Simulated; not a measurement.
# TiAl2O5 (Cmcm): the host for defect calculations, part 3 of 3

Aim: the runs on the perfect crystal TiAl2O5 (Cmcm) that a defect calculation needs first.

Plane-wave PAW DFT, LDA; single point of the host's primitive cell on a dense mesh (the session's first sound run).

So far: The starting structure; Primitive cell on a dense mesh; Self-consistent run; Defect free supercell relaxed from its symmetric sites.

## Step 5: Defect free supercell relaxed from displaced atoms

This step: plane-wave PAW DFT, LDA; relaxation of the defect-free supercell from random displacements, a test of the host's stability.

pristine.rattled/input.yaml reads:

```yaml
crystal:
  lattice:
    - [-10.7217211085, 0.0, 0.0]
    - [3.5739070362, -9.2700145377, 0.0]
    - [0.0, 0.0, 9.5420263533]
  atoms:
    - { symbol: Ti, position: [0.1045468826, 0.3136406477, 0.25] }
    - { symbol: Ti, position: [0.2287864508, 0.1863593523, 0.75] }
    - { symbol: Al, position: [0.1198499278, 0.3595497834, 0.9435507099] }
    - { symbol: Al, position: [0.2134834056, 0.1404502166, 0.0564492901] }
    - { symbol: Al, position: [0.1198499278, 0.3595497834, 0.5564492901] }
    - { symbol: Al, position: [0.2134834056, 0.1404502166, 0.4435507099] }
    - { symbol: O, position: [0.0624543502, 0.1873630506, 0.0664479442] }
    - { symbol: O, position: [0.2708789831, 0.3126369494, 0.9335520558] }
    - { symbol: O, position: [0.2708789831, 0.3126369494, 0.5664479442] }
    - { symbol: O, position: [0.0624543502, 0.1873630506, 0.4335520558] }
    - { symbol: O, position: [0.1516736062, 0.4550208186, 0.1176761701] }
    - { symbol: O, position: [0.1816597272, 0.0449791814, 0.8823238299] }
    - { symbol: O, position: [0.2447627716, 0.234288315, 0.25] }
    - { symbol: O, position: [0.0885705617, 0.265711685, 0.75] }
    - { symbol: O, position: [0.1516736062, 0.4550208186, 0.3823238299] }
    - { symbol: O, position: [0.1816597272, 0.0449791814, 0.6176761701] }
    - { symbol: Ti, position: [0.1045468826, 0.8136406477, 0.25] }
    - { symbol: Ti, position: [0.2287864508, 0.6863593523, 0.75] }
    - { symbol: Al, position: [0.1198499278, 0.8595497834, 0.9435507099] }
    - { symbol: Al, position: [0.2134834056, 0.6404502166, 0.0564492901] }
    - { symbol: Al, position: [0.1198499278, 0.8595497834, 0.5564492901] }
    - { symbol: Al, position: [0.2134834056, 0.6404502166, 0.4435507099] }
    - { symbol: O, position: [0.0624543502, 0.6873630506, 0.0664479442] }
    - { symbol: O, position: [0.2708789831, 0.8126369494, 0.9335520558] }
    - { symbol: O, position: [0.2708789831, 0.8126369494, 0.5664479442] }
    - { symbol: O, position: [0.0624543502, 0.6873630506, 0.4335520558] }
    - { symbol: O, position: [0.1516736062, 0.9550208186, 0.1176761701] }
    - { symbol: O, position: [0.1816597272, 0.5449791814, 0.8823238299] }
    - { symbol: O, position: [0.2447627716, 0.734288315, 0.25] }
    - { symbol: O, position: [0.0885705617, 0.765711685, 0.75] }
[... 60 atom lines left out ...]
    - { symbol: O, position: [0.8183402728, 0.9550208186, 0.1176761701] }
    - { symbol: O, position: [0.8483263938, 0.5449791814, 0.8823238299] }
    - { symbol: O, position: [0.9114294383, 0.734288315, 0.25] }
    - { symbol: O, position: [0.7552372284, 0.765711685, 0.75] }
    - { symbol: O, position: [0.8183402728, 0.9550208186, 0.3823238299] }
    - { symbol: O, position: [0.8483263938, 0.5449791814, 0.6176761701] }
basis:
  ecutwfc: 420
  xc_grid: 2
hamiltonian:
  xc: lda
kpoints:
  mp_grid: { grid: [1, 1, 1] }
scf:
  occupations: { method: fermi_dirac, width: 0.01 }
  max_iter: 80
output:
  forces: true
relax:
  f_tol: 0.01
  max_steps: 120
  random_displacement: { amplitude: 0.08, seed: 57 }
checkpoint:
  write: "../pristine.rattled.run"
  compress: false
  write_wavefunctions: false
  write_every: 100000
```

Command:

```sh
$ dft run input.yaml --threads 4 --pin off --max-ram 7536MiB --backend cpu --events-out ev --progress --plain --runs-dir out
```

Numbers of over 12 decimals in the logs are rounded to 6 here.

The log of the run:

```text
[...]
Crystal: 96 atoms, lattice volume = 948.387 Å³
Basis set: ecut = 420 eV, 18519 PW (Γ), exchange–correlation on 144×144×128 points (8 copies of the dense FFT grid, shifted against one another)
Bands: 384, of which v1, the nominal top of the filled ones, is band 288 counted from 1 (287 counted from 0)
Symmetry: 1 space group operations
k-points: 1
[...]
SCF iter   1: F=—  HF=-75173.722460 eV  |F-HF|=—  |Δ(HF+E_count)|=         —  Δρ=1.82e-2  dr2=2.89e0  ethr=1.77e-3  ⟨swp⟩=6.0  Hψ=1625  notcnv=0  defer=20
[...]
SCF iter   9: F=-75173.023942 eV  HF=-75173.023943 eV  |F-HF|=6.35e-7  |Δ(HF+E_count)|=   1.18e-6  Δρ=1.16e-5  dr2=1.60e-6  ethr=4.34e-10  ⟨swp⟩=4.0  Hψ=1112  notcnv=0
SCF 1 converged in 9 iterations: F = -75173.023942 eV  dr2 = 1.60e-6
[...]
relax step   1: F+E_penalty+E_count = -75173.02394195 eV  Δ(F+E_penalty+E_count) = +0.000e0 eV  max|allowed force component| = 3.955e0 eV/Å  Δτ_max = 0.0000 Å  (9 SCF iters, dr2 threshold 2.50e-6 eV, accepted)
[...]
relax step   2: F+E_penalty+E_count = -75176.80652535 eV  Δ(F+E_penalty+E_count) = -3.783e0 eV  max|allowed force component| = 2.120e0 eV/Å  Δτ_max = 0.0784 Å  (7 SCF iters, dr2 threshold 1.00e-4 eV, accepted)
relax step   3: F+E_penalty+E_count = -75178.89854048 eV  Δ(F+E_penalty+E_count) = -2.092e0 eV  max|allowed force component| = 9.198e-2 eV/Å  Δτ_max = 0.0825 Å  (7 SCF iters, dr2 threshold 1.00e-4 eV, accepted)
relax step   4: F+E_penalty+E_count = -75178.90905641 eV  Δ(F+E_penalty+E_count) = -1.052e-2 eV  max|allowed force component| = 7.202e-3 eV/Å  Δτ_max = 0.0178 Å  (7 SCF iters, dr2 threshold 5.29e-7 eV, accepted)
iter 1 solved again at ethr=3.80e-11 eV; its pass at ethr=3.10e-3 eV (dr2=2.19e-7 eV) is discarded
[...]
SCF iter   2: F=-75178.909056 eV  HF=-75178.909056 eV  |F-HF|=1.72e-8  |Δ(HF+E_count)|=   1.22e-8  Δρ=2.41e-6  dr2=7.39e-8  ethr=1.74e-11  ⟨swp⟩=2.0  Hψ=968  notcnv=0
SCF 5 converged in 2 iterations: F = -75178.909056 eV  dr2 = 7.39e-8
relax step   5: F+E_penalty+E_count = -75178.90905648 eV  Δ(F+E_penalty+E_count) = -6.611e-8 eV  max|allowed force component| = 7.192e-3 eV/Å  Δτ_max = 0.0000 Å  (2 SCF iters, accepted)
SCF converged after 2 iterations
Free energy (F): -75178.909056 eV
[...]
Internal energy: -75178.909056 eV  (E = F + TS)
E sigma→0 (E₀):  -75178.909056 eV
Fermi energy:    8.457068 eV
[...]
--- Forces (eV/Å), atoms counted from 1 ---
  atom   1  Ti    -0.00527703    -0.00344825     0.00001827
  atom   2  Ti     0.00547238     0.00386243    -0.00161609
  atom   3  Al     0.00078432     0.00074140     0.00006451
  atom   4  Al    -0.00187585    -0.00044871    -0.00202794
  atom   5  Al     0.00008633    -0.00019957    -0.00018600
  atom   6  Al    -0.00110645    -0.00106666     0.00043647
  atom   7  O     -0.00151553     0.00017035     0.00048235
  atom   8  O     -0.00156536     0.00069195    -0.00359053
  atom   9  O     -0.00039812     0.00080029     0.00344997
  atom  10  O      0.00153322    -0.00153152    -0.00087505
  atom  11  O      0.00524242     0.00095048    -0.00191435
  atom  12  O     -0.00523309     0.00039156     0.00069211
  atom  13  O     -0.00380712     0.00103023    -0.00058394
  atom  14  O      0.00291532     0.00201429     0.00028748
  atom  15  O      0.00343833     0.00174628     0.00032787
  atom  16  O     -0.00404047    -0.00104447     0.00089233
  atom  17  Ti    -0.00303231    -0.00440884     0.00074977
  atom  18  Ti     0.00487064     0.00480686     0.00042565
  atom  19  Al     0.00166542    -0.00048874    -0.00042366
  atom  20  Al    -0.00070989     0.00210615     0.00057380
  atom  21  Al     0.00113989    -0.00153180     0.00043968
  atom  22  Al    -0.00089591    -0.00114878     0.00002200
  atom  23  O     -0.00051595     0.00027075     0.00090482
  atom  24  O     -0.00123381     0.00022745     0.00009647
  atom  25  O     -0.00018117     0.00136741     0.00030809
  atom  26  O      0.00050060     0.00067966    -0.00233069
  atom  27  O      0.00121162     0.00280905     0.00057970
  atom  28  O     -0.00550715    -0.00209243     0.00060524
  atom  29  O     -0.00176286    -0.00042929     0.00140528
  atom  30  O      0.00332936    -0.00049129     0.00232190
  atom  31  O      0.00407653     0.00362274     0.00069030
  atom  32  O     -0.00311454    -0.00267166    -0.00211390
  atom  33  Ti    -0.00708067    -0.00616499     0.00087934
  atom  34  Ti     0.00616563     0.00554192    -0.00025095
  atom  35  Al    -0.00027809    -0.00006662    -0.00093838
  atom  36  Al    -0.00027589     0.00024227    -0.00119524
  atom  37  Al    -0.00108954    -0.00184329    -0.00071528
  atom  38  Al     0.00166331     0.00042641     0.00090380
  atom  39  O     -0.00044828     0.00091776     0.00265897
  atom  40  O     -0.00061572     0.00061046    -0.00254320
[...]
atom  85  Al    -0.00032359    -0.00243110     0.00182757
  atom  86  Al     0.00003378     0.00175394     0.00065185
  atom  87  O      0.00160684    -0.00052604     0.00248110
  atom  88  O     -0.00153950     0.00004204     0.00044625
  atom  89  O      0.00032888    -0.00041842     0.00088996
  atom  90  O     -0.00070135     0.00155559    -0.00259738
  atom  91  O      0.00316164     0.00272582    -0.00050759
  atom  92  O     -0.00593131    -0.00433731    -0.00247679
  atom  93  O     -0.00274034    -0.00284641    -0.00089169
  atom  94  O      0.00283067    -0.00003997     0.00025543
  atom  95  O      0.00196014     0.00182097     0.00150706
  atom  96  O     -0.00345601    -0.00301586     0.00068119
  max |Σ_I F_I| component: 4.29e-5 eV/Å
--- Relaxed structure (5 steps of the walk, 5 accepted, 0 SCFs on fresh bases) ---
  F+E_penalty+E_count = -75178.90905648 eV   max|allowed force component| = 7.192e-3 eV/Å
  atoms:
    - { symbol: Ti, position: [0.104842, 0.313821, 0.250589] }
    - { symbol: Ti, position: [0.229007, 0.186360, 0.750584] }
    - { symbol: Al, position: [0.120074, 0.359548, 0.944108] }
    - { symbol: Al, position: [0.213758, 0.140677, 0.057100] }
    - { symbol: Al, position: [0.120073, 0.359499, 0.557080] }
    - { symbol: Al, position: [0.213790, 0.140650, 0.444080] }
    - { symbol: O, position: [0.062698, 0.187467, 0.067042] }
    - { symbol: O, position: [0.271133, 0.312754, 0.934187] }
    - { symbol: O, position: [0.271142, 0.312711, 0.566955] }
    - { symbol: O, position: [0.062707, 0.187401, 0.434130] }
    - { symbol: O, position: [0.151926, 0.455089, 0.118228] }
    - { symbol: O, position: [0.181945, 0.045138, 0.882965] }
    - { symbol: O, position: [0.244995, 0.234244, 0.250584] }
    - { symbol: O, position: [0.088895, 0.265993, 0.750558] }
    - { symbol: O, position: [0.151860, 0.455055, 0.382979] }
    - { symbol: O, position: [0.181999, 0.045110, 0.618194] }
    - { symbol: Ti, position: [0.104934, 0.813818, 0.250572] }
    - { symbol: Ti, position: [0.229031, 0.686363, 0.750576] }
    - { symbol: Al, position: [0.120105, 0.859540, 0.944078] }
    - { symbol: Al, position: [0.213835, 0.640688, 0.057067] }
    - { symbol: Al, position: [0.120121, 0.859508, 0.557063] }
    - { symbol: Al, position: [0.213833, 0.640635, 0.444106] }
    - { symbol: O, position: [0.062760, 0.687471, 0.067001] }
    - { symbol: O, position: [0.271165, 0.812761, 0.934123] }
    - { symbol: O, position: [0.271205, 0.812733, 0.567020] }
    - { symbol: O, position: [0.062790, 0.687456, 0.434167] }
    - { symbol: O, position: [0.151826, 0.955078, 0.118193] }
    - { symbol: O, position: [0.181936, 0.545125, 0.882973] }
    - { symbol: O, position: [0.245059, 0.734214, 0.250538] }
    - { symbol: O, position: [0.088892, 0.765944, 0.750515] }
    - { symbol: O, position: [0.151955, 0.955073, 0.382942] }
    - { symbol: O, position: [0.182040, 0.545089, 0.618225] }
    - { symbol: Ti, position: [0.438192, 0.313809, 0.250574] }
    - { symbol: Ti, position: [0.562353, 0.186369, 0.750578] }
    - { symbol: Al, position: [0.453401, 0.359520, 0.944116] }
    - { symbol: Al, position: [0.547119, 0.140654, 0.057071] }
    - { symbol: Al, position: [0.453395, 0.359490, 0.557074] }
    - { symbol: Al, position: [0.547132, 0.140649, 0.444074] }
    - { symbol: O, position: [0.396034, 0.187450, 0.066991] }
    - { symbol: O, position: [0.604480, 0.312730, 0.934186] }
    - { symbol: O, position: [0.604480, 0.312744, 0.567033] }
    - { symbol: O, position: [0.396065, 0.187448, 0.434125] }
    - { symbol: O, position: [0.485203, 0.455081, 0.118220] }
    - { symbol: O, position: [0.515354, 0.045116, 0.882938] }
    - { symbol: O, position: [0.578336, 0.234185, 0.250550] }
    - { symbol: O, position: [0.422209, 0.265970, 0.750596] }
    - { symbol: O, position: [0.485275, 0.455055, 0.382964] }
    - { symbol: O, position: [0.515303, 0.045120, 0.618181] }
    - { symbol: Ti, position: [0.438276, 0.813806, 0.250560] }
    - { symbol: Ti, position: [0.562357, 0.686339, 0.750609] }
    - { symbol: Al, position: [0.453444, 0.859514, 0.944057] }
    - { symbol: Al, position: [0.547191, 0.640675, 0.057098] }
    - { symbol: Al, position: [0.453455, 0.859530, 0.557062] }
    - { symbol: Al, position: [0.547141, 0.640617, 0.444142] }
    - { symbol: O, position: [0.396104, 0.687472, 0.066955] }
    - { symbol: O, position: [0.604555, 0.812746, 0.934158] }
    - { symbol: O, position: [0.604480, 0.812705, 0.567028] }
    - { symbol: O, position: [0.396093, 0.687435, 0.434138] }
    - { symbol: O, position: [0.485189, 0.955063, 0.118180] }
    - { symbol: O, position: [0.515383, 0.545107, 0.882988] }
    - { symbol: O, position: [0.578391, 0.734187, 0.250532] }
    - { symbol: O, position: [0.422244, 0.765970, 0.750638] }
    - { symbol: O, position: [0.485244, 0.955053, 0.382940] }
    - { symbol: O, position: [0.515252, 0.545064, 0.618237] }
    - { symbol: Ti, position: [0.771537, 0.313821, 0.250571] }
    - { symbol: Ti, position: [0.895690, 0.186325, 0.750554] }
    - { symbol: Al, position: [0.786744, 0.359488, 0.944070] }
    - { symbol: Al, position: [0.880442, 0.140633, 0.057065] }
    - { symbol: Al, position: [0.786739, 0.359496, 0.557055] }
    - { symbol: Al, position: [0.880442, 0.140625, 0.444070] }
[...]
- { symbol: O, position: [0.818563, 0.455062, 0.382943] }
    - { symbol: O, position: [0.848649, 0.045065, 0.618174] }
    - { symbol: Ti, position: [0.771604, 0.813794, 0.250574] }
    - { symbol: Ti, position: [0.895688, 0.686318, 0.750540] }
    - { symbol: Al, position: [0.786801, 0.859495, 0.944077] }
    - { symbol: Al, position: [0.880515, 0.640633, 0.057023] }
    - { symbol: Al, position: [0.786745, 0.859470, 0.557046] }
    - { symbol: Al, position: [0.880509, 0.640662, 0.444064] }
    - { symbol: O, position: [0.729460, 0.687424, 0.066993] }
    - { symbol: O, position: [0.937846, 0.812698, 0.934092] }
    - { symbol: O, position: [0.937846, 0.812715, 0.566972] }
    - { symbol: O, position: [0.729405, 0.687441, 0.434191] }
    - { symbol: O, position: [0.818600, 0.955044, 0.118194] }
    - { symbol: O, position: [0.848619, 0.545070, 0.882949] }
    - { symbol: O, position: [0.911709, 0.734160, 0.250630] }
    - { symbol: O, position: [0.755555, 0.765913, 0.750541] }
    - { symbol: O, position: [0.818503, 0.955043, 0.382932] }
    - { symbol: O, position: [0.848695, 0.545077, 0.618173] }
```

Run time: 19 s. Hardware: 4 threads of Intel Xeon 6975P-C (Granite Rapids), shared host; peak memory 1.4 GiB; 67 s of CPU time.

Step by step:

```csv
step,energy less that of the first step (eV),largest force component (eV/Å)
1,0.0000,3.9554
2,-3.7826,2.1197
3,-5.8746,0.0920
4,-5.8851,0.0072
5,-5.8851,0.0072
```

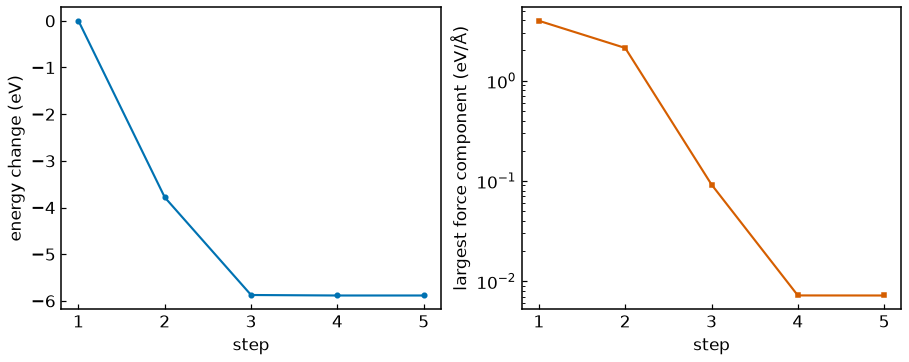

Energy and largest force along the relaxation.

The relaxation ends 61 meV an atom lower than the displaced start, with a largest force component of 0.0072 eV/Å.

## Step 6: What came out

| Item | Value |
| --- | --- |
| supercell relaxed in its symmetry less the displaced and relaxed one | 0.000 eV |
| energy an atom at the zone centre alone less that on the dense mesh | 0.001 eV |

What this shows: Step 5: The energy fell by 5.885 eV from the randomly displaced start; the atoms end within 0.005 Å of the sites as typed, once the mean shift is taken out. The displaced cell ends within 0.01 eV of the symmetric one relaxed in its symmetry, so no lower structure shows in this supercell. All at zero temperature.

[Logs are printed without paths, hosts, clocks, repeated set-up lines and the standing remarks that a program may print on its own settings, such as how far it seeks lower states.]

[Hosts, paths, dates, database ids (printed as entryN), source tags and the programs' standing remarks are cut or masked in the printed files.]

[Runs of the host that timed out are not shown.]

[For some hosts the program warned that the k-mesh of the response run may be too coarse for force constants and the static dielectric constant; such warnings are not always shown.]
